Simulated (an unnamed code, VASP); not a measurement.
## TiOs in two plane-wave programs

Aim: how closely do two programs agree when they are given the same cell, functional and k mesh?

Calculated with the unnamed code; plane waves, with VASP 6.6.1 beside it; relaxation of cell and atoms at PBE.

## 1. The structure

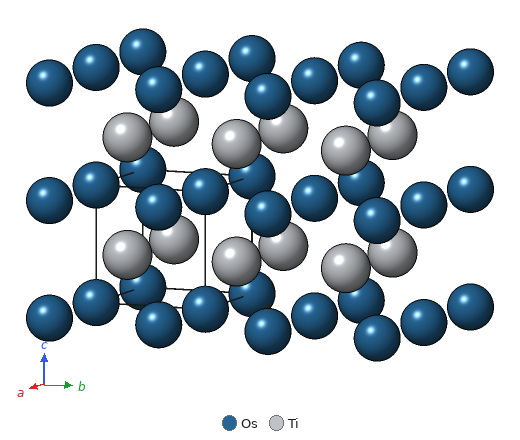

Start, viewed slightly off an axis; osmium blue, titanium light grey. 2×3×2 cells are drawn. Some periodic images of atoms are drawn too.

## 2. The unnamed code: relaxation of cell and atoms, PBE

The unnamed code runs on its default PAW (the set named soft_2) files.

The relaxed volume is the usual yardstick between codes: its relative difference is about their pressure difference at one cell divided by the bulk modulus.

input.yaml reads:

```yaml
crystal:
  lattice:
    - [3.08, 0.0, 0.0]
    - [0.0, 3.08, 0.0]
    - [0.0, 0.0, 3.08]
  atoms:
    - { symbol: Os, position: [0.0, 0.0, 0.0] }
    - { symbol: Ti, position: [0.5, 0.5, 0.5] }
hamiltonian:
  xc: pbe
  pseudopotentials: { kind: paw }
kpoints:
  mp_grid: { grid: [7, 7, 7] }
scf:
  occupations: { method: fermi_dirac, width: 0.05 }
relax:
  f_tol: 0.01
  max_steps: 60
  cell: { stress_tol: 0.05 }
output:
  forces: true
  stress: true
```

Started as:

```
$ dft run input.yaml --threads 4 --pin off --max-ram 9216MiB --backend cpu --events-out ev --progress --plain --runs-dir out
```

Numbers of over 12 decimals in the logs are rounded to 6 here.

The log of the run:

```text
Engine: dft, aarch64-unknown-linux-gnu
Pseudopotentials: kind: paw
Pseudopotential: Os, paw, valence charge 16, recommended cutoff 420 eV (normal), Os.paw
Pseudopotential: Ti, paw, valence charge 12, recommended cutoff 420 eV (normal), Ti.paw
Functional definition: PBE
  parameter kappa = 0.804
  parameter beta = 0.066725
  exchange = pbe_x(kappa = kappa, mu = beta*pi^2/3)
  correlation = pbe_c(beta = beta)
Crystal: 2 atoms, lattice volume = 29.218 Å³
Basis set: ecut = 420 eV, 587 PW (Γ), exchange–correlation on 48×48×48 points (8 copies of the dense FFT grid, shifted against one another)
Bands: 18, of which v1, the nominal top of the filled ones, is band 14 counted from 1 (13 counted from 0)
Symmetry: 48 space group operations
Space group: Pm-3m (ITA 221), of the structure as read, at distance tolerance 3.1e-5 Å
k-points: 20 of 343
Non-local potential: Os, projectors of the file, l = 0: 3, l = 1: 2, l = 2: 2, l = 3: 1
Non-local potential: Ti, projectors of the file, l = 0: 3, l = 1: 2, l = 2: 3, l = 3: 1
PAW form: soft (Blöchl's): semilocal exchange-correlation on the pseudo side does not see the compensation charge
PAW one-centre angular grid: Os, 590 points (default); XC on 64 Gauss nodes
PAW one-centre angular grid: Ti, 590 points (default); XC on 64 Gauss nodes
Initial density: superposition of atomic densities (neutral atoms: chi_scale 0, normalization atom), corrected by the library's trained network
Initial wavefunctions: pseudopotential atomic-orbital guess
Functional: x = pbe(κ = 0.804, μ = 0.219515), c = pbe(β = 0.066725)
SCF iter   1: F=—  HF=-13885.606281 eV  |F-HF|=—  |Δ(HF+E_count)|=         —  Δρ=4.30e-3  dr2=9.14e-3  ethr=1.77e-3  ⟨swp⟩=3.9  Hψ=1442  notcnv=0
preconditioner: auto → none  [insulator: Δε(μ)=0.217 eV  Ē_g=4.936 eV  σ=0.050 eV  W_gap=0.52  n_scr=6 (ndim 8)  ℏωp=23.8 eV  f_vac=0.000  D(μ)=0.42/eV (n_scr^D=0)  ε∞_Penn≈24.2]
SCF iter   2: F=—  HF=-13885.605941 eV  |F-HF|=—  |Δ(HF+E_count)|=   3.41e-4  Δρ=1.61e-3  dr2=1.13e-3  ethr=3.26e-5  ⟨swp⟩=1.0  Hψ=520  notcnv=0
SCF iter   3: F=—  HF=-13885.605915 eV  |F-HF|=—  |Δ(HF+E_count)|=   2.56e-5  Δρ=1.97e-4  dr2=6.28e-6  ethr=4.02e-6  ⟨swp⟩=2.0  Hψ=400  notcnv=0
SCF iter   4: F=—  HF=-13885.605920 eV  |F-HF|=—  |Δ(HF+E_count)|=   4.95e-6  Δρ=6.17e-5  dr2=2.90e-7  ethr=2.24e-8  ⟨swp⟩=2.0  Hψ=488  notcnv=0
iter 5 did not close the SCF: its close was put off for the readings that it lacked (scf_convergence_deferred on its scf_iter line)
SCF iter   5: F=-13885.605920 eV  HF=-13885.605920 eV  |F-HF|=1.97e-9  |Δ(HF+E_count)|=   3.28e-7  Δρ=5.24e-6  dr2=1.88e-9  ethr=1.04e-9  ⟨swp⟩=2.2  Hψ=514  notcnv=0
SCF iter   6: F=-13885.605920 eV  HF=-13885.605920 eV  |F-HF|=2.36e-11  |Δ(HF+E_count)|=   2.31e-9  Δρ=5.60e-7  dr2=5.24e-11  ethr=6.72e-12  ⟨swp⟩=1.9  Hψ=1052  notcnv=0
SCF 1 converged in 6 iterations: F = -13885.605920 eV  dr2 = 5.24e-11
  greatest PAW one-centre occupation: 1.000 electrons in one spin orbital (limit 2), on the Os atom at site 0 (counted from 0), in its partial waves of l = 0
relax step   1: F+E_penalty+E_count = -13885.60592027 eV  Δ(F+E_penalty+E_count) = +0.000e0 eV  max|allowed force component| = 8.086e-30 eV/Å  Δτ_max = 0.0000 Å  P = +4.123 GPa  Ω = 29.218 Å³  (6 SCF iters, dr2 threshold 1.00e-7 eV, accepted)
[...]
relax step   2: F+E_penalty+E_count = -13885.60302689 eV  Δ(F+E_penalty+E_count) = +2.893e-3 eV  max|allowed force component| = 3.320e-30 eV/Å  Δτ_max = 0.0000 Å  P = -4.616 GPa  Ω = 30.275 Å³  energy of the carried Pulay correction = -3.706e-4 eV  (6 SCF iters, dr2 threshold 2.00e-7 eV, rejected (line search))
[...]
relax step   3: F+E_penalty+E_count = -13885.61175960 eV  Δ(F+E_penalty+E_count) = -5.839e-3 eV  max|allowed force component| = 5.456e-30 eV/Å  Δτ_max = 0.0000 Å  P = -0.126 GPa  Ω = 29.708 Å³  energy of the carried Pulay correction = -1.732e-4 eV  (6 SCF iters, accepted)
[...]
relax step   4: F+E_penalty+E_count = -13885.61177079 eV  Δ(F+E_penalty+E_count) = -1.119e-5 eV  max|allowed force component| = 4.497e-29 eV/Å  Δτ_max = 0.0000 Å  P = -0.000 GPa  Ω = 29.692 Å³  energy of the carried Pulay correction = -1.679e-4 eV  (6 SCF iters, dr2 threshold 3.94e-8 eV, accepted)
[...]
relax step   5: F+E_penalty+E_count = -13885.61193692 eV  Δ(F+E_penalty+E_count) = -1.661e-4 eV  max|allowed force component| = 2.012e-29 eV/Å  Δτ_max = 0.0000 Å  P = -0.010 GPa  Ω = 29.692 Å³  stress off target by 1.04e-2 GPa  SCF on the basis re-selected at this cell (its energy is not comparable with the rows above)  (9 SCF iters)
basis re-selected at this cell: Δ(F+E_penalty+E_count) = -1.661e-4 eV, ΔP = -0.010 GPa vs the last step (what re-selecting the basis moved, of the pressure what is left beyond the Pulay correction that the steps carried, after the strain that the cell walked since its last selection, with what the two solves' SCF thresholds leave and, on support functions, any second-order correction that the steps lacked; it is no m [...]
SCF converged after 9 iterations
Free energy (F): -13885.611937 eV
Harris-Foulkes:  -13885.611937 eV  (|F-HF|=1.09e-11)
Internal energy: -13885.608589 eV  (E = F + TS)
E sigma→0 (E₀):  -13885.610263 eV
Entropy (-TS):   -0.003348 eV (-1.674 meV/atom)
Fermi energy:    19.936168 eV
--- Per-component energies (eV) ---
  E_band       = -235.272009
  E_kinetic    = 835.507687
  E_local      = -1604.652493  (includes V_loc(G=0)·N_el)
  E_nonlocal   = 3.835232
  E_hartree    = 658.274997
  E_xc         = -365.291701
  E_vxc        = -407.477608  (∫ρ·V_xc dr)
  E_paw        = -10058.498938  (= ΣΔE_a)
  E_vpaw       = -379.034857  (= ΣTr[D̂ρ^β])
  E_aug_tail   = 0.000035  (compensation charges beyond the density's cutoff)
  E_ewald      = -3354.783409
  E_smearing   = -0.003348  (= −TS)
  E_closure    = -0.000000  (closes the sum)
  Σ components = -13885.611937   (vs F -13885.611937, Δ=0.00e0)
--- Forces (eV/Å), atoms counted from 1 ---
  atom   1  Os     0.00000000    -0.00000000    -0.00000000
  atom   2  Ti     0.00000000    -0.00000000     0.00000000
  max |Σ_I F_I| component: 4.39e-29 eV/Å
--- Stress (GPa, compression-positive) ---
       -0.010443       0.000000      -0.000000
        0.000000      -0.010443      -0.000000
       -0.000000      -0.000000      -0.010443
  P = ⅓ Tr σ = -0.0104 GPa (-0.104 kbar)
--- Relaxed structure (4 steps of the walk, 3 accepted, 1 SCFs on fresh bases) ---
  F+E_penalty+E_count = -13885.61193692 eV   max|allowed force component| = 2.012e-29 eV/Å   (the final SCF, on the basis selected at the relaxed cell)
  cell:  # Å, volume = 29.6925 Å³
    - [3.096580, 0, 0]
    - [0, 3.096580, 0.0]
    - [0, 0.0, 3.096580]
  atoms:
    - { symbol: Os, position: [0, 0, 0] }
    - { symbol: Ti, position: [0.500000, 0.500000, 0.500000] }
```

Elapsed: 2.1 s, on 4 threads of Arm Neoverse V1, shared host; peak memory 0.32 GiB; 5.2 s of CPU time.

## 3. VASP: relaxation of cell and atoms, PBE

The same cell, functional, mesh and smearing now go to VASP, with its own data sets and cutoff.

Lines of VASP's logs that name or quote its potential files are left out.

INCAR reads:

```
SYSTEM = TiOs
PREC = Accurate
ENCUT = 520
EDIFF = 1E-06
NELM = 100
ISMEAR = -1
SIGMA = 0.05
LREAL = .FALSE.
ALGO = Normal
GGA = PE
NBANDS = 16
LORBIT = 11
LWAVE = .FALSE.
LCHARG = .FALSE.
KPAR = 2
IBRION = 2
NSW = 60
ISIF = 3
EDIFFG = -0.01
```

POSCAR reads:

```
TiOs
1.0
    3.0800000000      0.0000000000      0.0000000000
    0.0000000000      3.0800000000      0.0000000000
    0.0000000000      0.0000000000      3.0800000000
Os Ti
1 1
Direct
    0.0000000000      0.0000000000      0.0000000000
    0.5000000000      0.5000000000      0.5000000000
```

KPOINTS reads:

```
Automatic mesh
0
Gamma
7 7 7
0 0 0
```

PAW data sets: Os and Ti_sv (PBE family, release 64).

Started as:

```
$ mpirun -np 2 vasp_std
```

The log of the run:

```text
[banner, memory and clock lines left out]
running    2 mpi-ranks, on    1 nodes
 distrk:  each k-point on    1 cores,    2 groups
 distr:  one band on    1 cores,    1 groups

 POSCAR found type information on POSCAR OsTi
 POSCAR found :  2 types and       2 ions
 LDA part: xc-table for (Slater+PW92), standard interpolation
 POSCAR, INCAR and KPOINTS ok, starting setup
 FFT: planning ... GRIDC
 FFT: planning ... GRID_SOFT
 FFT: planning ... GRID
 WAVECAR not read
 entering main loop
       N       E                     dE             d eps       ncg     rms          rms(c)
DAV:   1     0.177255481481E+03    0.17726E+03   -0.10556E+04   656   0.144E+03
DAV:   2    -0.629557690665E+01   -0.18355E+03   -0.17791E+03   696   0.412E+02
DAV:   3    -0.219037483774E+02   -0.15608E+02   -0.15437E+02  1048   0.106E+02
DAV:   4    -0.225374626654E+02   -0.63371E+00   -0.63325E+00   728   0.176E+01
DAV:   5    -0.225620578764E+02   -0.24595E-01   -0.24593E-01   880   0.293E+00    0.155E+01
DAV:   6    -0.213006496458E+02    0.12614E+01   -0.11063E+01   744   0.340E+01    0.106E+01
DAV:   7    -0.207088846708E+02    0.59176E+00   -0.56853E+00   872   0.189E+01    0.437E+00
DAV:   8    -0.205034662679E+02    0.20542E+00   -0.11957E+00   712   0.111E+01    0.135E+00
DAV:   9    -0.205031906222E+02    0.27565E-03   -0.81744E-02   760   0.377E+00    0.389E-01
DAV:  10    -0.205040764748E+02   -0.88585E-03   -0.58747E-03   888   0.688E-01    0.173E-01
DAV:  11    -0.205042058241E+02   -0.12935E-03   -0.54143E-04   728   0.235E-01    0.476E-02
DAV:  12    -0.205041816233E+02    0.24201E-04   -0.55625E-05   840   0.760E-02    0.131E-02
DAV:  13    -0.205041826496E+02   -0.10263E-05   -0.73730E-06   680   0.255E-02    0.618E-03
DAV:  14    -0.205041829303E+02   -0.28071E-06   -0.13498E-06   456   0.134E-02
   1 F= -.20504183E+02 E0= -.20502408E+02  d E =-.205042E+02
 curvature:   0.00 expect dE= 0.000E+00 dE for cont linesearch  0.000E+00
 trial: gam= 0.00000 g(F)=  0.000E+00 g(S)=  0.361E-01 ort = 0.000E+00 (trialstep = 0.100E+01)
 search vector abs. value=  0.361E-01
 bond charge predicted
       N       E                     dE             d eps       ncg     rms          rms(c)
DAV:   1    -0.209862503453E+02   -0.48207E+00   -0.12007E+01   664   0.435E+01    0.695E+00
DAV:   2    -0.207743136899E+02    0.21194E+00   -0.44674E+00   800   0.228E+01    0.404E+00
DAV:   3    -0.204888783825E+02    0.28544E+00   -0.21005E+00   848   0.101E+01    0.160E+00
DAV:   4    -0.204657128807E+02    0.23166E-01   -0.26247E-01   792   0.485E+00    0.543E-01
DAV:   5    -0.204729482137E+02   -0.72353E-02   -0.19961E-02   872   0.125E+00    0.296E-01
DAV:   6    -0.204769079660E+02   -0.39598E-02   -0.55580E-03   960   0.312E-01    0.268E-01
DAV:   7    -0.204795098364E+02   -0.26019E-02   -0.16955E-03   768   0.297E-01    0.156E-01
DAV:   8    -0.204805730768E+02   -0.10632E-02   -0.35454E-03  1048   0.378E-01    0.231E-02
DAV:   9    -0.204805829117E+02   -0.98349E-05   -0.13910E-04   640   0.764E-02    0.233E-02
DAV:  10    -0.204805962895E+02   -0.13378E-04   -0.40131E-05   968   0.409E-02    0.684E-03
DAV:  11    -0.204805967233E+02   -0.43383E-06   -0.47802E-06   680   0.141E-02
   2 F= -.20480597E+02 E0= -.20479046E+02  d E =0.235862E-01
 trial-energy change:    0.023586  1 .order    0.022497   -0.036140    0.081134
 step:   0.2965(harm=  0.3082)  dis= 0.00000  next Energy=   -20.509513 (dE=-0.533E-02)
 bond charge predicted
       N       E                     dE             d eps       ncg     rms          rms(c)
DAV:   1    -0.207462202827E+02   -0.26562E+00   -0.58357E+00   664   0.294E+01    0.462E+00
DAV:   2    -0.205666129977E+02    0.17961E+00   -0.11544E+00   776   0.126E+01    0.207E+00
DAV:   3    -0.205299291542E+02    0.36684E-01   -0.66761E-01   832   0.583E+00    0.147E+00
DAV:   4    -0.205019862510E+02    0.27943E-01   -0.17551E-01   736   0.401E+00    0.387E-01
DAV:   5    -0.205061324573E+02   -0.41462E-02   -0.12755E-02   784   0.928E-01    0.189E-01
DAV:   6    -0.205079250131E+02   -0.17926E-02   -0.35908E-03   936   0.268E-01    0.180E-01
DAV:   7    -0.205091249650E+02   -0.12000E-02   -0.13527E-03   808   0.265E-01    0.790E-02
DAV:   8    -0.205094033143E+02   -0.27835E-03   -0.89869E-04   976   0.138E-01    0.320E-02
DAV:   9    -0.205094188502E+02   -0.15536E-04   -0.24220E-05   760   0.297E-02    0.269E-02
DAV:  10    -0.205094301231E+02   -0.11273E-04   -0.18487E-05   904   0.300E-02    0.868E-03
DAV:  11    -0.205094308936E+02   -0.77048E-06   -0.26605E-06   656   0.114E-02
   3 F= -.20509431E+02 E0= -.20507773E+02  d E =-.524796E-02
 curvature:  -0.15 expect dE=-0.126E-05 dE for cont linesearch -0.126E-05
 trial: gam= 0.00000 g(F)=  0.383E-69 g(S)=  0.816E-05 ort =-0.543E-03 (trialstep = 0.859E+00)
 search vector abs. value=  0.816E-05
 reached required accuracy - stopping structural energy minimisation
```

From OUTCAR (step 3):

```text
ion  position               nearest neighbor table
   1  0.000  0.000  0.000-   2 2.67   2 2.67   2 2.67   2 2.67   2 2.67   2 2.67   2 2.67   2 2.67

  LATTYP: Found a simple cubic cell.
 ALAT       =     3.0800000000

 Subroutine GETGRP returns: Found 48 space group operations
 (whereof 48 operations were pure point group operations)

The static configuration has the point symmetry O_h .

 Found     20 irreducible k-points:

   k-points           NKPTS =     20   k-points in BZ     NKDIM =     20   number of bands    NBANDS=     16

   dimension x,y,z NGX =    24 NGY =   24 NGZ =   24
   dimension x,y,z NGXF=    48 NGYF=   48 NGZF=   48

   ENCUT  =  520.0 eV  38.22 Ry    6.18 a.u.   5.73  5.73  5.73*2*pi/ulx,y,z

   NELECT =      20.0000    total number of electrons

 k-points in reciprocal lattice and weights: Automatic mesh
   0.00000000  0.00000000  0.00000000       0.003
   0.14285714  0.00000000  0.00000000       0.017
   0.28571429  0.00000000  0.00000000       0.017
   0.42857143  0.00000000  0.00000000       0.017
   0.14285714  0.14285714  0.00000000       0.035
   0.28571429  0.14285714  0.00000000       0.070
   0.42857143  0.14285714  0.00000000       0.070
   0.28571429  0.28571429  0.00000000       0.035
   0.42857143  0.28571429  0.00000000       0.070
[...]
0.42857143  0.42857143  0.28571429       0.070
   0.42857143  0.42857143  0.42857143       0.023

 average (electrostatic) potential at core
       1 -42.8744       2 -71.9221

 E-fermi :   9.1941

 k-point     1 :       0.0000    0.0000    0.0000
  band No.  band energies     occupation
    ...
      6       4.0654      2.00000
      7       4.0654      2.00000
      8       7.9123      2.00000
      9       7.9123      2.00000
     10       7.9123      2.00000
     11      11.0172      0.00000
     12      11.0172      0.00000
     13      12.7734      0.00000
     14      12.7734      0.00000
     15      12.7734      0.00000
    ...

 k-point     2 :       0.1429    0.0000    0.0000
  band No.  band energies     occupation
    ...
      6       4.2716      2.00000
      7       4.3821      2.00000
      8       7.8378      2.00000
      9       7.8378      2.00000
     10       8.0714      2.00000
     11      10.6002      0.00000
     12      11.1631      0.00000
     13      11.9746      0.00000
     14      11.9746      0.00000
     15      12.5217      0.00000
    ...

 k-point     3 :       0.2857    0.0000    0.0000
  band No.  band energies     occupation
    ...
      6       4.8414      2.00000
      7       5.1400      2.00000
      8       7.6978      2.00000
      9       7.6978      2.00000
     10       8.5058      2.00000
     11       9.5803      0.00088
     12      10.7278      0.00000
     13      10.7278      0.00000
     14      11.4432      0.00000
     15      11.8840      0.00000
    ...

  Total       -0.0106202     -0.0106202     -0.0106202     -0.0000000      0.0000000      0.0000000
  in kB       -0.5736182     -0.5736182     -0.5736182     -0.0000000      0.0000000      0.0000000
  external PRESSURE =      -0.5736182 kB  Pullay stress =       0.0000000 kB

  energy-cutoff  :      520.00
  volume of cell :       29.66
      direct lattice vectors                 reciprocal lattice vectors
     3.095569250 -0.000000000  0.000000000     0.323042361 -0.000000000  0.000000000
     0.000000000  3.095569250  0.000000000     0.000000000  0.323042361  0.000000000
    -0.000000000  0.000000000  3.095569250    -0.000000000  0.000000000  0.323042361

 POSITION                                       TOTAL-FORCE (eV/Angst)
 -----------------------------------------------------------------------------------
      0.00000      0.00000      0.00000         0.000000      0.000000      0.000000
      1.54778      1.54778      1.54778        -0.000000      0.000000      0.000000
 -----------------------------------------------------------------------------------
    total drift:                                0.000000      0.000000     -0.000000

  FREE ENERGIE OF THE ION-ELECTRON SYSTEM (eV)
  ---------------------------------------------------
  free  energy   TOTEN  =       -20.5094308936 eV

  energy  without entropy=      -20.5061142770  energy(sigma->0) =      -20.50777259

 reached required accuracy - stopping structural energy minimisation

 total charge
# of ion       s       p       d       tot
------------------------------------------
    1        0.674   0.603   6.037   7.314
    2        2.243   6.227   1.865  10.334
--------------------------------------------------
tot          2.917   6.830   7.902  17.649

[... 3 further parts left out ...]
```

## 4. Differences

Known differences besides the PAW data sets themselves: both relaxations stop at a tolerance, which leaves soft axes loose, and VASP keeps its plane-wave basis; the data sets hold 28 valence electrons in the unnamed code (default PAW (the set named soft_2) files) and 20 in VASP; the cutoff is 420 eV in the unnamed code and 520 eV in VASP; VASP leaves aspherical gradient terms in its spheres out (LASPH is not set), the unnamed code keeps them; the unnamed code adds a Pulay correction to the stress that steers its cell, VASP none. Total energies have different zeros and are not compared.

The two programs side by side:

| quantity | unnamed code | VASP | difference |
| --- | --- | --- | --- |
| volume (Å³) | 29.69 | 29.66 | +0.10 % |
| edge a after relaxation, in the typed setting (Å) | 3.097 | 3.096 | +0.03 % |

The walks stopped with -0.01 GPa left in the unnamed code and -0.06 GPa in VASP; each walk ends within a tolerance, so the volume difference is uncertain by about these residues over the bulk modulus, most in soft cells.

## 5. Summary of results

```json
{"difference in volume (relaxation of cell and atoms, PBE)": "0.098 %"}
```

In words: The difference in volume is 0.098 % (relaxation of cell and atoms, PBE), within the 1.2 % picked in this series as the mark of a large difference, as far as the stopping tolerances let one tell. How closely two codes agree says nothing of how well the functional describes the real material.

[Lines on the potential files, build, host, timing and source positions are cut from VASP's logs without a mark.]

[Logs are printed without paths, hosts, clocks, repeated set-up lines and the standing remarks that a program may print on its own settings, such as how far it seeks lower states.]

[Hosts, paths, dates, database ids (printed as entryN), source tags and the programs' standing remarks are cut or masked in the printed files.]
